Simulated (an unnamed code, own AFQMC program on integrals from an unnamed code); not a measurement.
# ZrN (quartet): AFQMC on the coupled-cluster ladder at distance Zr1–N2 = 3.245 Å, def2-SVP, part 2 of 2

unnamed code, Gaussian basis, and an in-house AFQMC program on its integrals; all values are calculated; def2-SVP, frozen cores.

**12. CCSDT(Q) on ROHF**

Contents of in.yaml:

```yaml
crystal:
  periodic: [false, false, false]
  atoms:
    - {symbol: Zr, position_ang: [0.000000, 0.000000, 0.000000]}
    - {symbol: N, position_ang: [0.000000, 0.000000, 3.245000]}
basis:
  gaussian: {orbitals: def2-SVP}
magnetization: {spin_polarized: false, initial_magnetization: 3}
correlation: {method: ccsdt_q, electrons: outside_noble_gas}
```

Launch:

```bash
> dft run in.yaml --threads 1 --pin off --events-out ev --progress --plain --max-ram 1382MiB
```

The log of the run, shortened:

```text
Functional definition: HF
  name "HF"
  cite "Fock, Z. Phys. 61, 126 (1930) doi:10.1007/BF01340294"
  parent pbe
[...]
782 factors; integrals over basis functions are off by at most 1.3e-7 eV
[...]
mean field -2740.08998184 eV, -100.6964495329 hartree, gradient 1.9e-6 eV, S^2 3.750000; 42 other end points of the search recorded, 0 dependent functions left out
[...]
determinant -2740.08998184 eV, -100.6964495329 hartree, with singles and doubles -2744.50724328 eV, -100.8587808966 hartree
determinant -2740.00111717 eV, -100.6931838165 hartree, with singles and doubles -2744.42384079 eV, -100.8557159119 hartree
determinant -2739.99749823 eV, -100.6930508231 hartree, with singles and doubles -2744.48681752 eV, -100.8580302639 hartree
determinant -2739.87462875 eV, -100.6885354529 hartree, with singles and doubles -2744.42661965 eV, -100.8558180328 hartree
[...]
determinant -2739.87462875 eV, -100.6885354529 hartree, with singles and doubles -2744.49955567 eV, -100.8584983821 hartree
determinant -2738.91497408 eV, -100.6532687942 hartree, with singles and doubles -2745.12877100 eV, -100.8816216190 hartree
determinant -2738.50353959 eV, -100.6381488556 hartree, with no singles and doubles
unrestricted determinant -2741.43751180 eV, -100.7459703456 hartree, S^2 5.1685
5 core orbitals not correlated: weight in the atoms' cores, before any rotation towards them, 0.999 or more for the frozen orbitals, at most 0.000 for the correlated occupied ones
reference -2738.91497408 eV, -100.6532687942 hartree; 6, 3 occupied and 34, 37 virtual orbitals, 782 factors
second order -4.28010330 eV of doubles, -0.11695879 eV of singles
cycle   1  -4.90463220 eV  change   -5.0e-1 eV  update   1.8e-1
[...]
cycle  15  -6.73602772 eV  change   -2.3e-7 eV  update   1.5e-7
perturbative correction -0.10049479 eV, -0.0036931155 hartree
WARN: these amplitudes may be one of several solutions (largest doubles amplitude 0.59, level shift 0.00 eV)
Total energy: -2745.75149659 eV, -100.9045063625 hartree
```

Run time: 2.3 min. Hardware: 1 thread of Arm Neoverse V2, shared host; peak memory 0.45 GiB.

From the report: correlation -6.8365 eV; T1 0.130; largest double amplitude 0.59. The report flags that the cluster equations may have other roots.

**13. Phaseless AFQMC, CISD trial on ROHF**

It reads the integrals that the CCSD(T) run on this determinant wrote.

Launch:

```bash
> afqmc ham --method phaseless --trial cisd --walkers 60 --populations 1 --least-time 40 --time-step 0.005 --steps-per-block 50 --equilibration-blocks 40 --max-blocks 300 --target-error 0.00072 --factor-cut 1e-05 --start spin_pure --seed 7405 --release-times 0.24,0.6,1.2,2,3,4.2 --release-step 0.04 --release-every 4 --taylor-order 6
```

The log of the run:

```text
orbitals 40  electrons 6 3  factors 297 of 470
reference energy -100.65326749 Eh
CCSD correlation -0.22835350 Eh in 42 cycles, weight of the determinant in the CISD state 0.3764
energy of the start -100.881609 Eh
 block  time / (1/Eh)  mean weight  energy / Eh
     1     0.250  1.0006  -100.878422
     2     0.500  0.9986  -100.878642
     3     0.750  1.0008  -100.879050
     4     1.000  0.9998  -100.878647
     5     1.250  1.0000  -100.882665
     6     1.500  1.0016  -100.885357
     7     1.750  1.0000  -100.889186
     8     2.000  1.0002  -100.884176
     9     2.250  1.0006  -100.894052
    10     2.500  1.0013  -100.893403
    17     4.250  0.9993  -100.892599
    25     6.250  0.9995  -100.880218
    33     8.250  0.9997  -100.886164
    41    10.250  0.9993  -100.880616
    49    12.250  0.9983  -100.886602
    57    14.250  1.0020  -100.887067
    65    16.250  0.9980  -100.876265
    73    18.250  0.9987  -100.881619
    81    20.250  1.0003  -100.874216
    89    22.250  1.0012  -100.881855
    97    24.250  0.9970  -100.887928
   105    26.250  0.9993  -100.878212
   113    28.250  0.9974  -100.883464
   121    30.250  1.0004  -100.875292
   129    32.250  0.9991  -100.891049
   137    34.250  0.9990  -100.887192
   145    36.250  0.9814  -100.882065
   153    38.250  0.9984  -100.896571
   161    40.250  1.0023  -100.888535
   169    42.250  0.9999  -100.889932
   177    44.250  1.0016  -100.876520
   185    46.250  1.0013  -100.896739
   193    48.250  0.9991  -100.872771
   201    50.250  0.9979  -100.872809
   209    52.250  0.9981  -100.879140
   217    54.250  1.0013  -100.884988
   225    56.250  1.0009  -100.888982
   233    58.250  0.9999  -100.896060
   241    60.250  1.0001  -100.889459
   249    62.250  1.0005  -100.880799
   257    64.250  1.0022  -100.869444
   265    66.250  0.9846  -100.887007
   273    68.250  0.9958  -100.877799
   281    70.250  0.9988  -100.874306
   289    72.250  1.0010  -100.875734
   297    74.250  1.0005  -100.908731
   305    76.250  1.0020  -100.875674
   313    78.250  1.0004  -100.883846
   321    80.250  1.0017  -100.888422
   329    82.250  1.0029  -100.870592
   337    84.250  0.9999  -100.883030
blocks merged  error / Eh  count
     1  0.000569  300
     2  0.000688  150
     4  0.000775  75
     8  0.000852  37
    16  0.000990  18
    32  0.000877  9
released: time / (1/Eh)  energy / Eh  error  mean overlap
  0.24  -100.886871  0.001201  1.0077
  0.60  -100.888340  0.001697  1.0266
  1.20  -100.891012  0.002410  1.0300
  2.00  -100.899438  0.003941  1.0174
  3.00  -100.893671  0.007872  1.0100
  4.20  -100.895316  0.007227  1.1214
energy -100.884756 +/- 0.000990 Eh
```

Energy -2745.2141 ± 0.0269 eV. Caveats: constraint bias not in the error; other amplitudes.

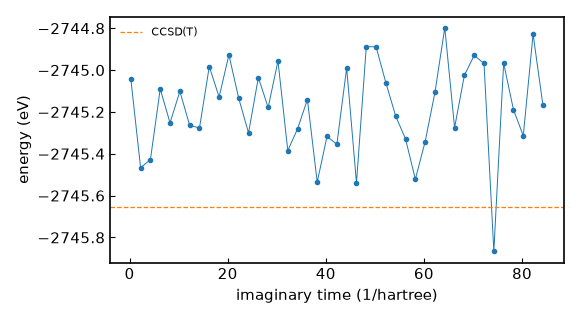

Block energies along the walk.

**14. All levels side by side**

On the UHF determinant, counted from CCSDT(Q) (a yardstick, not exact):

```csv
level,energy (eV),from CCSDT(Q) (meV),statistical error (meV)
HF,-2741.3687,+4276.6,
MP2,-2744.4005,+1244.7,
CCSD,-2745.3678,+277.5,
CCSD(T),-2745.5080,+137.3,
CCSDT(Q),-2745.6453,0.0,
"Phaseless AFQMC, CISD trial, step 0.005, 60 walkers",-2745.5348,+110.5,13.7
```

On the ROHF determinant, counted from CCSDT(Q) (a yardstick, not exact):

```csv
level,energy (eV),from CCSDT(Q) (meV),statistical error (meV)
HF,-2738.9149,+6836.6,
MP2,-2743.3120,+2439.5,
CCSD,-2745.1288,+622.7,
CCSD(T),-2745.6537,+97.8,
CCSDT(Q),-2745.7515,0.0,
"Phaseless AFQMC, CISD trial, step 0.005, 60 walkers",-2745.2141,+537.4,26.9
```

The functionals' totals stand on their own zeros and serve differences with other points: PBE -2758.596 eV; r2SCAN -2760.099 eV; PBE0 -2758.087 eV; B3LYP -2760.678 eV; wB97M-V -2757.294 eV; B2PLYP -2754.363 eV.

**15. Results**

What follows sums up all 2 parts.

| quantity | value |
| --- | --- |
| CCSD(T) on UHF from CCSDT(Q) | +137.3 meV |
| Phaseless AFQMC, CISD trial on UHF from CCSDT(Q) | +110.5 ± 13.7 meV |
| CCSD(T) on ROHF from CCSDT(Q) | +97.8 meV |
| Phaseless AFQMC, CISD trial on ROHF from CCSDT(Q) | +537.4 ± 26.9 meV |

What this shows: On UHF the phaseless walk with the CISD trial lies +110.5 meV from CCSDT(Q), 8 times its error bar. On ROHF the phaseless walk with the CISD trial lies +537.4 meV from CCSDT(Q), 20 times its error bar. Error bars are statistical and leave out the constraint, the time step and what remains of the start. Zr carries a core potential, and spin-orbit coupling is left out.
